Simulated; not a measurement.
## GaP (P6_3mc): the gap up the ladder of methods

Aim: the gap of GaP (P6_3mc) at several levels of theory on one structure, with the time that each takes.

Program: an electronic-structure code. Level of theory: density functionals, hybrids and G0W0, plane waves, PAW. Results are calculated unless marked as measured.

**1. The starting structure**

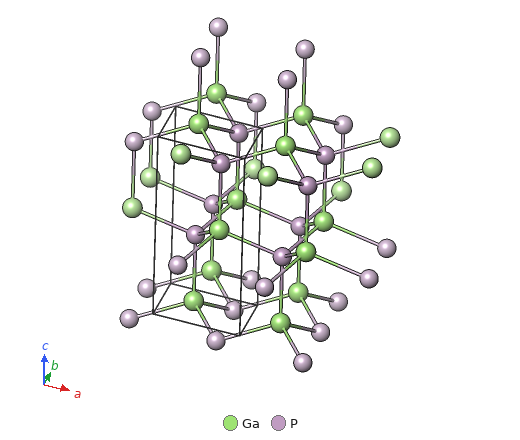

The cell as given, slightly off an axis (gallium green, phosphorus pink). 2×2×1 cells are drawn. Some periodic images of atoms are drawn too.

The cell and positions are those that the Materials Project relaxed with its own functionals (PBE, PBE+U or r2SCAN), kept fixed. This is not the form that GaP usually takes at ambient conditions.

The logs state that the PAW files were generated under PBE.

**2. LDA on the 12×12×4 mesh**

This step: DFT, LDA, plane waves, PAW; PAW set soft_1.

File input.yaml:

```yaml
crystal:
  lattice:
    - [3.8417188846, 0.0, 0.0]
    - [-1.9208594423, 3.3270261483, 0.0]
    - [0.0, 0.0, 6.33293273]
  atoms:
    - { symbol: Ga, position: [0.66666667, 0.33333333, 0.50005449] }
    - { symbol: Ga, position: [0.33333333, 0.66666667, 5.449e-05] }
    - { symbol: P, position: [0.66666667, 0.33333333, 0.87394551] }
    - { symbol: P, position: [0.33333333, 0.66666667, 0.37394551] }
kpoints:
  mp_grid: { grid: [12, 12, 4] }
  band_path:
    path:
      - [0.0, 0.0, 0.0]
      - [0.5, 0.0, 0.0]
      - [0.33333333, 0.33333333, 0.0]
      - [0.0, 0.0, 0.5]
      - [0.5, 0.0, 0.5]
      - [0.33333333, 0.33333333, 0.5]
    npoints: 1
hamiltonian:
  xc: lda
  pseudopotentials: { kind: paw, paw: { folder: soft_1 }, xc_functional: pbe }
scf:
  occupations: { method: fixed }
  n_extra_bands: 5
output:
  eigenvalues: true
  write_density: true
  write_potential: true
  elf: true
  volumetric_format: npy
```

Launch:

```
$ dft run input.yaml --threads 3 --pin off --max-ram 92160MiB --backend cuda --events-out ev --progress --plain --runs-dir out --devices 1 --max-vram 13GiB
```

Numbers of over 12 decimals in the logs are rounded to 6 here.

What it wrote:

```text
scf.n_extra_bands = 5 over 18 filled bands (N_el = 36.0): the run solves 23 bands
GPUs: using 1 of 1 available (devices: 1).
Engine: dft, x86_64-unknown-linux-gnu
Pseudopotentials: kind: paw
Pseudopotential: Ga, paw, valence charge 13, recommended cutoff 420 eV (normal), soft_1/Ga.paw
Pseudopotential: P, paw, valence charge 5, recommended cutoff 420 eV (normal), soft_1/P.paw
Functional definition: SPW92
  exchange = slater_x
  correlation = pw_c
device memory: the entry about to start is reckoned to put 2.0 GiB on a device that reports 53.8 GiB free (of which the cap on the GPU budget leaves the run 13.0 GiB)
GPU FFT provider: cuFFT
GPU libraries: cuBLAS 13.8.2, cuFFT 12.4.0, cuSOLVER 12.3.4
Crystal: 4 atoms, lattice volume = 80.944 Å³
Basis set: ecut = 420 eV, 1581 PW (Γ)
Bands: 23, of which v1, the nominal top of the filled ones, is band 18 counted from 1 (17 counted from 0)
Symmetry: 12 space group operations
Space group: P63mc (ITA 186), of the structure as read, at distance tolerance 4.3e-5 Å
k-points: 57 of 576 (time reversal used)
Non-local potential: Ga, projectors of the file, l = 0: 2, l = 1: 2, l = 2: 3, l = 3: 1
Non-local potential: P, projectors of the file, l = 0: 2, l = 1: 2, l = 2: 1
PAW form: soft (Blöchl's): semilocal exchange-correlation on the pseudo side does not see the compensation charge
PAW frozen core: Ga, regenerated for the run's functional, and the local potential with it (the file was generated under x = pbe(κ = 0.804, μ = 0.219515), c = pbe(β = 0.066725))
PAW frozen core: P, regenerated for the run's functional, and the local potential with it (the file was generated under x = pbe(κ = 0.804, μ = 0.219515), c = pbe(β = 0.066725))
PAW one-centre angular grid: Ga, 590 points (default); XC on 64 Gauss nodes
PAW one-centre angular grid: P, 110 points (default); XC on 64 Gauss nodes
Initial density: superposition of atomic densities (chi_scale 0.1, normalization cell, long waves kept (reshape's long-wave potential 0.00 eV rms))
Initial wavefunctions: pseudopotential atomic-orbital guess
GPU buffer pool allocated for 32805 grid points (all kernels)
GPU transforms: local potential and band sums: pruned to the plane-wave sphere, on 25×25×45
Functional: x = slater, c = lda
SCF iter   1: F=—  HF=-8867.863633 eV  |F-HF|=—  |Δ(HF+E_count)|=         —  Δρ=4.37e-2  dr2=1.29e0  ethr=3.10e-3  ⟨swp⟩=5.0  Hψ=5513  notcnv=0  defer=165
preconditioner: auto → Resta (q_TF=auto, 2.384 Å⁻¹)  ε∞=4.1  [insulator: Δε(μ)=1.494 eV  Ē_g=14.172 eV  n_scr=22 (ndim 8)  ℏωp=24.8 eV  f_vac=0.000  ε∞_Penn≈4.1]
SCF iter   2: F=—  HF=-8867.586613 eV  |F-HF|=—  |Δ(HF+E_count)|=   2.77e-1  Δρ=2.47e-2  dr2=3.77e-1  ethr=3.10e-3  ⟨swp⟩=2.0  Hψ=1888  notcnv=0  defer=165
SCF iter   3: F=—  HF=-8867.504195 eV  |F-HF|=—  |Δ(HF+E_count)|=   8.24e-2  Δρ=4.55e-3  dr2=1.78e-2  ethr=1.05e-3  ⟨swp⟩=3.0  Hψ=2401  notcnv=0  defer=169
SCF iter   4: F=—  HF=-8867.487907 eV  |F-HF|=—  |Δ(HF+E_count)|=   1.63e-2  Δρ=1.96e-3  dr2=4.20e-3  ethr=4.94e-5  ⟨swp⟩=3.0  Hψ=2507  notcnv=0  defer=169
SCF iter   5: F=—  HF=-8867.486866 eV  |F-HF|=—  |Δ(HF+E_count)|=   1.04e-3  Δρ=7.78e-4  dr2=5.76e-4  ethr=1.17e-5  ⟨swp⟩=2.0  Hψ=2397  notcnv=0  defer=169
SCF iter   6: F=—  HF=-8867.486989 eV  |F-HF|=—  |Δ(HF+E_count)|=   1.23e-4  Δρ=9.36e-5  dr2=9.34e-6  ethr=1.60e-6  ⟨swp⟩=2.9  Hψ=2361  notcnv=0  defer=169
SCF iter   7: F=—  HF=-8867.487119 eV  |F-HF|=—  |Δ(HF+E_count)|=   1.29e-4  Δρ=2.81e-5  dr2=5.16e-7  ethr=2.60e-8  ⟨swp⟩=2.9  Hψ=2302  notcnv=0  defer=125
SCF iter   8: F=-8867.487119 eV  HF=-8867.487119 eV  |F-HF|=5.38e-9  |Δ(HF+E_count)|=   6.51e-7  Δρ=4.30e-6  dr2=1.80e-8  ethr=2.78e-10  ⟨swp⟩=10.3  Hψ=6302  notcnv=0
SCF 1 converged in 8 iterations: F = -8867.487119 eV  dr2 = 1.80e-8
[...]
device memory: the entry about to start is reckoned to put 1.0 GiB on a device that reports 53.0 GiB free (of which the cap on the GPU budget leaves the run 13.0 GiB)
NSCF: frozen V_eff on 6 k-points
SCF converged after 8 iterations
Free energy (F): -8867.487119 eV
Harris-Foulkes:  -8867.487119 eV  (|F-HF|=5.38e-9)
Internal energy: -8867.487119 eV  (E = F + TS)
E sigma→0 (E₀):  -8867.487119 eV
Fermi energy:    6.929023 eV
--- Per-component energies (eV) ---
  E_band       = -129.368860
  E_kinetic    = 362.107064
  E_local      = -3365.960575  (includes V_loc(G=0)·N_el)
  E_nonlocal   = -114.879084
  E_hartree    = 2031.489017
  E_xc         = -270.787561
  E_vxc        = -235.774028  (∫ρ·V_xc dr)
  E_paw        = -4890.210843  (= ΣΔE_a)
  E_vpaw       = -837.839456  (= ΣTr[D̂ρ^β])
  E_aug_tail   = -0.000445  (compensation charges beyond the density's cutoff)
  E_ewald      = -2622.936358
  E_core_change = 3.691666  (= ΣΔE_core)
  E_smearing   = -0.000000  (= −TS)
  E_closure    = -0.000000  (closes the sum)
  Σ components = -8867.487119   (vs F -8867.487119, Δ=0.00e0)
--- Band table (eV; the first three rows and the last of 57) ---
  k-point 0: bands = [... 14 lower, 5.6726, 6.7420, 6.9290, 6.9290, 8.1265, 8.5514, 10.4723, 10.4723, ... 1 higher]
  k-point 1: bands = [... 14 lower, 5.8203, 5.8203, 6.6944, 6.6944, 8.3284, 9.4574, 10.6890, 10.6890, ... 1 higher]
  k-point 2: bands = [... 14 lower, 6.2168, 6.2168, 6.2168, 6.2168, 8.9025, 8.9025, 11.2518, 11.2518, ... 1 higher]
  k-point 56: bands = [... 14 lower, 2.9096, 2.9096, 5.1666, 5.1666, 9.2679, 9.2679, 11.5953, 11.5953, ... 1 higher]
```

It took 13 s on 1 × NVIDIA H100 80GB HBM3 (shared by 6 runs) with 3 threads of AMD EPYC 7R13 (Zen 3), shared host; peak memory 0.9 GiB; 4.7 s of CPU time.

The column dr2 measures how far the density is from self-consistency, as an energy; F and HF (Harris–Foulkes) agree once it is small.

This step gave:

```
gap                  : 1.197 eV
valence top at       : Γ
conduction bottom at : Γ
least direct gap     : 1.197 eV
```

Over mesh and listed points the gap is 1.197 eV, direct, at k = Γ.

**3. r2SCAN on the 12×12×4 mesh**

Levels along a band path and on the mesh show where this functional puts the band edges.

This step: DFT, r2SCAN, plane waves, PAW; PAW set soft_1.

input.yaml, the sections that differ from step 2:

```yaml
kpoints:
  mp_grid: { grid: [12, 12, 4] }
  band_path:
    path:
      - [[0.0, 0.0, 0.0], [0.5, 0.0, 0.0], [0.33333333, 0.33333333, 0.0], [0.0, 0.0, 0.0], [0.0, 0.0, 0.5], [0.5, 0.0, 0.5], [0.33333333, 0.33333333, 0.5], [0.0, 0.0, 0.5]]
      - [[0.5, 0.0, 0.5], [0.5, 0.0, 0.0]]
      - [[0.33333333, 0.33333333, 0.5], [0.33333333, 0.33333333, 0.0]]
    npoints: 10
hamiltonian:
  xc: r2scan
  pseudopotentials: { kind: paw, paw: { folder: soft_1 } }
scf:
  occupations: { method: fermi_dirac, width: 0.02 }
  n_extra_bands: 5
# crystal, output: as in step 2
```

What it wrote:

```text
[...]
GPUs: using 1 of 1 available (devices: 1).
[...]
GPU FFT provider: cuFFT
GPU libraries: cuBLAS 13.8.2, cuFFT 12.4.0, cuSOLVER 12.3.4
Crystal: 4 atoms, lattice volume = 80.944 Å³
Basis set: ecut = 500 eV, 2033 PW (Γ), exchange–correlation on 120×120×192 points (64 copies of the dense FFT grid, shifted against one another)
Bands: 23, of which v1, the nominal top of the filled ones, is band 18 counted from 1 (17 counted from 0)
Symmetry: 12 space group operations
[...]
k-points: 57 of 576 (time reversal used)
[...]
GPU buffer pool allocated for 43200 grid points (all kernels)
[...]
SCF iter   1: F=—  HF=-9100.941589 eV  |F-HF|=—  |Δ(HF+E_count)|=         —  Δρ=5.02e-2  dr2=1.35e0  dr2_τ=3.44e-2  ethr=3.10e-3  ⟨swp⟩=7.4  Hψ=7191  notcnv=0
[...]
SCF iter   8: F=-9100.944265 eV  HF=-9100.944265 eV  |F-HF|=3.62e-9  |Δ(HF+E_count)|=   4.51e-7  Δρ=5.88e-6  dr2=1.80e-8  dr2_τ=1.99e-10  ethr=2.78e-10  ⟨swp⟩=9.2  Hψ=5256  notcnv=0
SCF 1 converged in 8 iterations: F = -9100.944265 eV  dr2 = 1.80e-8
[...]
NSCF: frozen V_eff on 93 k-points, pencils in batches of 32, up to order 104
SCF converged after 8 iterations
Free energy (F): -9100.944265 eV
[...]
Internal energy: -9100.944265 eV  (E = F + TS)
E sigma→0 (E₀):  -9100.944265 eV
Fermi energy:    7.863897 eV
[...]
--- Band table (eV; the first three rows and the last of 57) ---
  k-point 0: bands = [... 14 lower, 5.6886, 6.7993, 6.9906, 6.9906, 8.7295, 9.3706, 10.9123, 10.9123, ... 1 higher]
  k-point 1: bands = [... 14 lower, 5.8426, 5.8426, 6.7495, 6.7495, 8.9368, 10.1671, 11.1337, 11.1337, ... 1 higher]
  k-point 2: bands = [... 14 lower, 6.2551, 6.2551, 6.2551, 6.2551, 9.5277, 9.5277, 11.7148, 11.7148, ... 1 higher]
  k-point 56: bands = [... 14 lower, 2.8822, 2.8822, 5.1598, 5.1598, 9.8099, 9.8099, 12.1217, 12.1217, ... 1 higher]
```

Wall time 9.8 s (1 × NVIDIA H100 80GB HBM3 (shared by 6 runs) with 3 threads); peak memory 1 GiB.

This step gave:

* filled bands: 18
* gap: 1.739 eV
* valence top at: Γ
* conduction bottom at: Γ
* least direct gap: 1.739 eV

Over mesh and path the gap is 1.739 eV, direct, at k = Γ. r2SCAN against LDA: 1.739 − 1.197 = +0.542 eV. The runs also differ in plane-wave cutoff (420 eV and 500 eV), so how much of this comes from the functional alone is not known.

**4. r2SCAN+SOC on the 12×12×4 mesh**

This run has two-component orbitals with spin-orbit coupling.

This step: DFT, r2SCAN with spin-orbit coupling, plane waves, PAW; PAW set soft_1.

File input.yaml:

```yaml
crystal:
  lattice:
    - [3.8417188846, 0.0, 0.0]
    - [-1.9208594423, 3.3270261483, 0.0]
    - [0.0, 0.0, 6.33293273]
  atoms:
    - { symbol: Ga, position: [0.66666667, 0.33333333, 0.50005449] }
    - { symbol: Ga, position: [0.33333333, 0.66666667, 5.449e-05] }
    - { symbol: P, position: [0.66666667, 0.33333333, 0.87394551] }
    - { symbol: P, position: [0.33333333, 0.66666667, 0.37394551] }
kpoints:
  mp_grid: { grid: [12, 12, 4] }
  band_path:
    path:
      - [0.0, 0.0, 0.0]
      - [0.5, 0.0, 0.0]
      - [0.33333333, 0.33333333, 0.0]
      - [0.0, 0.0, 0.5]
      - [0.5, 0.0, 0.5]
      - [0.33333333, 0.33333333, 0.5]
    npoints: 1
hamiltonian:
  xc: r2scan
  pseudopotentials: { kind: paw_fr, paw: { folder: soft_1 } }
scf:
  occupations: { method: fixed }
  n_extra_bands: 10
magnetization:
  noncollinear: true
  spin_orbit: true
output:
  eigenvalues: true
```

What it wrote:

```text
[...]
GPUs: using 1 of 1 available (devices: 1).
[...]
non-collinear run that drives no moment, with spin-orbit: no starting moment large enough to seed its density (crystal.atoms[].spin), no starting occupations that ask for one, no magnetisation constraint and no magnetic field, so the semilocal B_xc is pinned to zero
[...]
GPU FFT provider: cuFFT
[...]
k-point 0: bands = [... 32 lower, 6.9723, 6.9723, 7.0166, 7.0166, 8.7298, 8.7298, 9.3711, 9.3711, ... 6 higher]
  k-point 1: bands = [... 32 lower, 6.7205, 6.7205, 6.7776, 6.7776, 8.9370, 8.9370, 10.1662, 10.1662, ... 6 higher]
  k-point 2: bands = [... 32 lower, 6.2860, 6.2860, 6.2860, 6.2860, 9.5273, 9.5273, 9.5273, 9.5273, ... 6 higher]
  k-point 56: bands = [... 32 lower, 5.1518, 5.1518, 5.1663, 5.1663, 9.8028, 9.8028, 9.8168, 9.8168, ... 6 higher]
[key lines of the parts left out:]
SCF converged after 8 iterations
Magnetization: |M| = 0.0000 μB,  M = (+0.0000, +0.0000, +0.0000) μB
Free energy (F): -9095.514471 eV
Fermi energy:    7.016554 eV
```

Wall time 15 s (1 × NVIDIA H100 80GB HBM3 (shared by 6 runs) with 3 threads); peak memory 1.1 GiB.

Numbers from this step:

| Quantity | Value |
| --- | --- |
| gap | 1.713 eV |
| valence top at | Γ |
| conduction bottom at | Γ |
| least direct gap | 1.713 eV |

Over mesh and listed points the gap is 1.713 eV, direct, at k = Γ. r2SCAN+SOC against r2SCAN: 1.713 − 1.739 = −0.026 eV, with the same mesh, set of files (read in its fully relativistic form for the spin-orbit run) and cutoff, and both edges at the same k points. The spin-orbit run sees mesh and listed points alone, so its gap is an upper bound: the coupling can move an edge off these points, the more so as this crystal has no centre of inversion, and the change over the zone, its sign included where it is small, is not known.

**5. HSE06 on the 6×6×2 mesh**

HSE06 mixes in a quarter of exact exchange at short range.

This step: DFT, HSE06, plane waves, PAW; PAW set soft_1.

input.yaml, the sections that differ from step 4:

```yaml
kpoints:
  mp_grid: { grid: [6, 6, 2] }
  band_path:
    path:
      - [0.0, 0.0, 0.0]
      - [0.5, 0.0, 0.0]
      - [0.33333333, 0.33333333, 0.0]
      - [0.0, 0.0, 0.5]
      - [0.5, 0.0, 0.5]
      - [0.33333333, 0.33333333, 0.5]
    npoints: 1
hamiltonian:
  xc: hse06
  pseudopotentials: { kind: paw, paw: { folder: soft_1 } }
scf:
  occupations: { method: fixed }
  n_extra_bands: 5
# crystal, output: as in step 4
# magnetization: removed
```

What it wrote:

```text
[...]
GPUs: using 1 of 1 available (devices: 1).
[...]
davidson cushion auto → on  (no smearing: the cushion is to keep the highest requested band from converging to the state above it; pin scf.eigensolver.cushion to override)
[...]
GPU FFT provider: cuFFT
GPU libraries: cuBLAS 13.8.2, cuFFT 12.4.0, cuSOLVER 12.3.4
Crystal: 4 atoms, lattice volume = 80.944 Å³
Basis set: ecut = 420 eV, 1581 PW (Γ)
[...]
Fermi energy:    6.752550 eV
[...]
--- Band table (eV; the first three rows and the last of 14) ---
  k-point 0: bands = [... 14 lower, 5.3905, 6.5546, 6.7525, 6.7525, 8.9256, 9.5573, 11.2521, 11.2521, ... 1 higher]
  k-point 1: bands = [... 14 lower, 5.9856, 5.9856, 5.9856, 5.9856, 9.7604, 9.7604, 12.0619, 12.0619, ... 1 higher]
  k-point 2: bands = [... 14 lower, 4.7762, 4.8479, 6.1537, 6.3675, 9.7955, 10.5135, 11.6009, 11.9081, ... 1 higher]
  k-point 13: bands = [... 14 lower, 2.4383, 2.4383, 4.8535, 4.8535, 10.0383, 10.0383, 12.3802, 12.3802, ... 1 higher]
[key lines of the parts left out:]
Free energy (F): -9081.196134 eV
```

Elapsed: 21 s, on 1 × NVIDIA H100 80GB HBM3 (shared by 6 runs) with 3 threads; peak memory 1.2 GiB.

Numbers from this step:

```yaml
gap: 2.173 eV
valence_top_at: Γ
conduction_bottom_at: Γ
least_direct_gap: 2.173 eV
exact_exchange_fraction: 0.25
```

Over mesh and listed points the gap is 2.173 eV, direct, at k = Γ. HSE06 against LDA: 2.173 − 1.197 = +0.976 eV. The runs also differ in mesh (12×12×4 and 6×6×2), so how much of this comes from the functional alone is not known.

**6. PBE0 on the 6×6×2 mesh**

PBE0 mixes in a quarter of exact exchange at all distances.

This step: DFT, PBE0, plane waves, PAW; PAW set soft_1.

input.yaml, as its differences from that of step 5:

```diff
@@ -22,3 +22,3 @@
 hamiltonian:
-  xc: hse06
+  xc: pbe0
   pseudopotentials: { kind: paw, paw: { folder: soft_1 } }
```

What it wrote:

```text
[...]
GPUs: using 1 of 1 available (devices: 1).
[...]
GPU FFT provider: cuFFT
GPU libraries: cuBLAS 13.8.2, cuFFT 12.4.0, cuSOLVER 12.3.4
Crystal: 4 atoms, lattice volume = 80.944 Å³
Basis set: ecut = 420 eV, 1581 PW (Γ)
Bands: 23, of which v1, the nominal top of the filled ones, is band 18 counted from 1 (17 counted from 0)
Symmetry: 12 space group operations
[...]
k-points: 14 of 72
[...]
Fermi energy:    6.410569 eV
[...]
--- Band table (eV; the first three rows and the last of 14) ---
  k-point 0: bands = [... 14 lower, 5.0330, 6.2035, 6.4106, 6.4106, 9.2429, 9.8713, 11.6013, 11.6013, ... 1 higher]
  k-point 1: bands = [... 14 lower, 5.6335, 5.6335, 5.6335, 5.6335, 10.0817, 10.0817, 12.4206, 12.4206, ... 1 higher]
  k-point 2: bands = [... 14 lower, 4.4028, 4.4813, 5.8007, 6.0190, 10.1270, 10.8490, 11.9542, 12.2667, ... 1 higher]
  k-point 13: bands = [... 14 lower, 2.0191, 2.0191, 4.4817, 4.4817, 10.3817, 10.3817, 12.7370, 12.7370, ... 1 higher]
[key lines of the parts left out:]
Free energy (F): -9081.632786 eV
```

Elapsed: 21 s, on 1 × NVIDIA H100 80GB HBM3 (shared by 6 runs) with 3 threads; peak memory 1.2 GiB; 16 s of CPU time.

Numbers from this step:

```yaml
gap: 2.832 eV
valence_top_at: Γ
conduction_bottom_at: Γ
least_direct_gap: 2.832 eV
exact_exchange_fraction: 0.25
```

Over mesh and listed points the gap is 2.832 eV, direct, at k = Γ. PBE0 against HSE06: 2.832 − 2.173 = +0.659 eV, with the same mesh, files and cutoff, and both edges at the same k points.

**7. G0W0@r2SCAN, 6×6×4 mesh, 519 empty bands, screening to 200 eV, PAW set soft_1 files**

G0W0 replaces the xc potential by a self-energy built once from the orbitals of the start. Levels are corrected in the window of bands that the input names, at points of the mesh.

This step: G0W0 on r2SCAN, plane waves, PAW; PAW set soft_1.

File input.yaml:

```yaml
crystal:
  lattice:
    - [3.8417188846, 0.0, 0.0]
    - [-1.9208594423, 3.3270261483, 0.0]
    - [0.0, 0.0, 6.33293273]
  atoms:
    - { symbol: Ga, position: [0.66666667, 0.33333333, 0.50005449] }
    - { symbol: Ga, position: [0.33333333, 0.66666667, 5.449e-05] }
    - { symbol: P, position: [0.66666667, 0.33333333, 0.87394551] }
    - { symbol: P, position: [0.33333333, 0.66666667, 0.37394551] }
kpoints:
  mp_grid: { grid: [6, 6, 4] }
hamiltonian:
  xc: r2scan
  pseudopotentials: { kind: paw, paw: { folder: soft_1 } }
scf:
  occupations: { method: fixed }
gw:
  n_empty_bands: 519
  ecut_chi: 200.0
  qp_bands: [v2, c2]
  qp_kpoints: band_edges
  screening: { model: contour_deformation }
```

What it wrote:

```text
GPUs: using 1 of 1 available (devices: 1).
[...]
GPU FFT provider: cuFFT
GPU libraries: cuBLAS 13.8.2, cuFFT 12.4.0, cuSOLVER 12.3.4
Crystal: 4 atoms, lattice volume = 80.944 Å³
Basis set: ecut = 500 eV, 2033 PW (Γ), exchange–correlation on 120×120×192 points (64 copies of the dense FFT grid, shifted against one another)
Bands: 22, of which v1, the nominal top of the filled ones, is band 18 counted from 1 (17 counted from 0)
[...]
1    20     10.1699    -9.8389    -4.3698   -14.2887  0.7842    10.2498    10.2498  root
[...]
20    17      5.1629   -16.3959     1.6001   -14.2551  0.7668     4.6185     4.6222  root
    20    18      5.1629   -16.3959     1.6001   -14.2551  0.7668     4.6185     4.6222  root
    20    19      9.8113    -8.3315    -4.1150   -12.5204  0.7919     9.8852     9.8852  root
    20    20      9.8113    -8.3315    -4.1150   -12.5204  0.7919     9.8852     9.8852  root
[key lines of the parts left out:]
SCF converged after 8 iterations
Free energy (F): -9100.929644 eV
Fermi energy:    6.993960 eV
```

Elapsed: 44 s, on 1 × NVIDIA H100 80GB HBM3 (shared by 6 runs) with 3 threads; peak memory 2.5 GiB.

This step gave:

- bands summed: 537
- RPA ε∞ on this mesh (eigenvalues): 8.672, 9.370, 9.370
- plane waves in the screening matrix: 549
- G0W0 gap over the corrected points: 2.314 eV
- k of the valence top: 0, 0, 0
- k of the conduction bottom: 0, 0, 0
- starting gap on the mesh: 1.738 eV
- Z at the valence top: 0.7770
- Z at the conduction bottom: 0.7946
- least direct G0W0 gap over the corrected points: 2.314 eV

Over 14 of 21 irreducible mesh points the G0W0 gap is 2.314 eV, direct, at k = Γ. The r2SCAN gap of this run on the mesh is 1.738 eV. The two states that bound the G0W0 gap lie that far apart at the start, so the correction of the gap is 2.314 − 1.738 = +0.576 eV.

(Part 1 of 2 ends here.)

[Paths, hosts, dates, memory and timing lines, banners, echoed tables and standing remarks are left out of the program output.]

[Logs are printed without paths, hosts, clocks, repeated set-up lines and the standing remarks that a program may print on its own settings, such as how far it seeks lower states.]

[Runs of the session that timed out or met a known fault of the program may be left out.]

[Cells called generated may have been cut or substituted from an entry of the Crystallography Open Database or the Materials Project.]

[Hosts, paths, dates, database ids (printed as entryN), source tags and the programs' standing remarks are cut or masked in the printed files.]

[Where an RPA ε∞ is given, it is that of the G0W0 mesh and is not shown converged in it. Names of k-points follow the symmetry that the program found, which can be lower than the space group named. Band edges on a path are those of the sampled points; other points can move an edge, and change direct to indirect where valleys lie close.]

[Hybrid gaps are those of their k-mesh and are not shown converged in it.]
